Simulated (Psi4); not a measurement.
# CAM-B3LYP/cc-pVTZ run of ClF (chlorine monofluoride)

What is the energy change on altering one bond length of ClF (chlorine monofluoride) at CAM-B3LYP/cc-pVTZ? 

The results are computed with Psi4 1.11.

2 further runs of the same task are left out: 1 that didn't finish, 1 set aside as unsound or not needed.

**What was measured.**

NIST CCCBDB quotes, for the gas: dipole moment 0.88 D.

The results are compared with them further down.

### Step 1. The system as given

ClF: 2 atoms, total charge 0, spin state singlet. As SMILES, `FCl`. Geometry: relaxed at PBE0-D4/def2-TZVP.

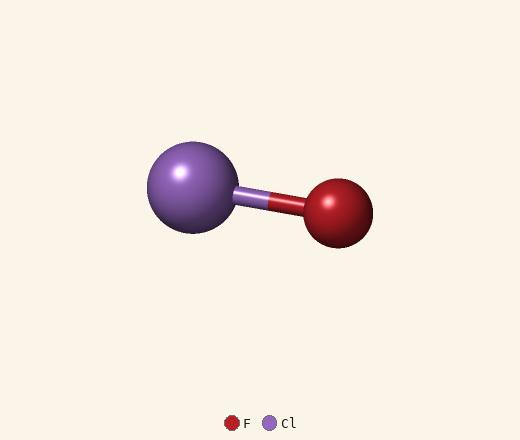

The structure, seen from a chosen angle (fluorine red, chlorine purple).

### Step 2. Energy and gradient at CAM-B3LYP/cc-pVTZ

The input, job.inp:

```
memory 1600 MB

molecule {
  F
  Cl 1 R2

  R2 = 1.61967
  units angstrom
  symmetry c1
  no_reorient
  no_com
}

set {
  basis                cc-pVTZ
  puream               true
  e_convergence        1e-09
  d_convergence        1e-08
  scf_type             pk
  dft_radial_points    99
  dft_spherical_points 590
}

e, wfn = gradient('cam-b3lyp', return_wfn=True)
oeprop(wfn, 'MAYER_INDICES', 'WIBERG_LOWDIN_INDICES', 'DIPOLE')
```

On the command line:

```
$ psi4 -i job.inp -o job.out -n 1
```

job.out:

```text
[...]
  Running in c1 symmetry.
[...]
  Nuclear repulsion =   49.988030421326577
[...]
  Multiplicity = 1
[...]
  Nalpha       = 13
  Nbeta        = 13
[...]
    Number of basis functions: 64
[...]
   @RKS iter   1:  -559.98679877081179   -1.72113e-01   4.25506e-03 DIIS/ADIIS
[...]
   @RKS iter  10:  -560.00796512647742   -5.68434e-13   2.00314e-09 DIIS
[...]
    Orbital Energies [Eh]
    ---------------------
    Doubly Occupied:
       1A   -101.716545     2A    -24.807796     3A     -9.616844
       4A     -7.387470     5A     -7.369090     6A     -7.369090
       7A     -1.328158     8A     -0.916282     9A     -0.605712
      10A     -0.565503    11A     -0.565503    12A     -0.398097
      13A     -0.398097
[...]
  @RKS Final Energy:  -560.00796512647742
   => Energetics <=
    Nuclear Repulsion Energy =             49.9880304213265774
    One-Electron Energy =                -873.5736276804742602
    Two-Electron Energy =                 292.9836455345088666
    DFT Exchange-Correlation Energy =     -29.4060134018386492
    Empirical Dispersion Energy =           0.0000000000000000
    VV10 Nonlocal Energy =                  0.0000000000000000
    Total Energy =                       -560.0079651264775293
[...]
  -Total Gradient:
     Atom            X                  Y                   Z
    ------   -----------------  -----------------  -----------------
       1       -0.000000000000     0.000000000000     0.007000271376
       2       -0.000000000000     0.000000000000    -0.006997324638
[...]
 Multipole Moments:
 ------------------------------------------------------------------------------------
     Multipole            Electronic (a.u.)      Nuclear  (a.u.)        Total (a.u.)
 ------------------------------------------------------------------------------------
 L = 1.  Multiply by 2.5417464519 to convert [e a0] to [Debye]
 Dipole X            :          0.0000000            0.0000000            0.0000000
 Dipole Y            :         -0.0000000            0.0000000           -0.0000000
 Dipole Z            :         -0.0887797            0.4680760            0.3792963
 Magnitude           :                                                    0.3792963
[...]
```

It took 20 s on 1 thread of AMD EPYC 7R43 (Zen 3), shared host; peak memory 0.64 GiB.

### Step 3. The distorted shape: the energy at CAM-B3LYP/cc-pVTZ

The input, calc.inp:

```
memory 1600 MB

molecule {
  F      0.000000     0.000000    -0.454640
  Cl     0.000000     0.000000     1.650960
  symmetry c1
}

set basis cc-pVTZ
set puream true
set e_convergence 1e-09
set d_convergence 1e-08
set scf_type pk
set dft_radial_points 99
set dft_spherical_points 590

E, wfn = energy('cam-b3lyp', return_wfn=True)
oeprop(wfn, 'DIPOLE', 'MAYER_INDICES', 'WIBERG_LOWDIN_INDICES')
print_variables()
```

On the command line:

```
$ psi4 -n 1 calc.inp calc.out
```

calc.out:

```text
[...]
  Running in c1 symmetry.
[...]
  Nuclear repulsion =   38.451801497202702
[...]
  Multiplicity = 1
[...]
  Nalpha       = 13
  Nbeta        = 13
[...]
    Number of basis functions: 64
[...]
   @RKS iter   1:  -559.90319639256677   -4.61396e-01   5.42540e-03 ADIIS/DIIS
[...]
   @RKS iter  10:  -559.94767931420279   -4.43379e-12   8.48977e-09 DIIS
[...]
    Orbital Energies [Eh]
    ---------------------
    Doubly Occupied:
       1A   -101.743902     2A    -24.797087     3A     -9.641146
       4A     -7.412501     5A     -7.393542     6A     -7.393542
       7A     -1.235435     8A     -0.941068     9A     -0.529165
      10A     -0.503230    11A     -0.503230    12A     -0.438802
      13A     -0.438802
[...]
  @RKS Final Energy:  -559.94767931420279
   => Energetics <=
    Nuclear Repulsion Energy =             38.4518014972027018
    One-Electron Energy =                -850.5983243600117021
    Two-Electron Energy =                 281.4934880622644755
    DFT Exchange-Correlation Energy =     -29.2946445136582554
    Empirical Dispersion Energy =           0.0000000000000000
    VV10 Nonlocal Energy =                  0.0000000000000000
    Total Energy =                       -559.9476793142026736
[...]
 Multipole Moments:
 ------------------------------------------------------------------------------------
     Multipole            Electronic (a.u.)      Nuclear  (a.u.)        Total (a.u.)
 ------------------------------------------------------------------------------------
 L = 1.  Multiply by 2.5417464519 to convert [e a0] to [Debye]
 Dipole X            :          0.0000000            0.0000000            0.0000000
 Dipole Y            :          0.0000000            0.0000000            0.0000000
 Dipole Z            :          0.1373243            0.6085072            0.7458314
 Magnitude           :                                                    0.7458314
[...]
```

Run time: 9.9 s. Hardware: 1 thread of AMD EPYC 7R43 (Zen 3), shared host; peak memory 0.63 GiB.

### Step 4. Outcome

Level: CAM-B3LYP/cc-pVTZ.

| quantity | value |
| --- | --- |
| first shape: total energy | -560.00797 Eh |
| first shape: dipole moment | 0.96 D |
| first shape: HOMO energy | -10.83 eV |
| first shape: LUMO energy | -1.57 eV |
| first shape: HOMO–LUMO gap | 9.26 eV |
| first shape: largest force on an atom | 0.360 eV/Å |
| distorted shape: total energy | -559.94768 Eh |
| distorted shape: dipole moment | 1.90 D |
| distorted shape: HOMO energy | -11.94 eV |
| distorted shape: LUMO energy | -5.52 eV |
| distorted shape: HOMO–LUMO gap | 6.42 eV |
| energy change with the F1–Cl2 bond stretched from 1.620 to 2.106 Å | 1.640 eV |

What this shows: With the F1–Cl2 bond stretched from 1.620 to 2.106 Å the energy rises by 1.64 eV (158 kJ/mol). The first shape isn't relaxed at this level, so the change isn't measured from a minimum. The largest force (first shape) is 0.36 eV/Å: the shape isn't a stationary point for this species at this level. Experiment gives 0.88 D for the dipole moment (NIST CCCBDB), so the computed value is 0.08 D (10 %) too high.
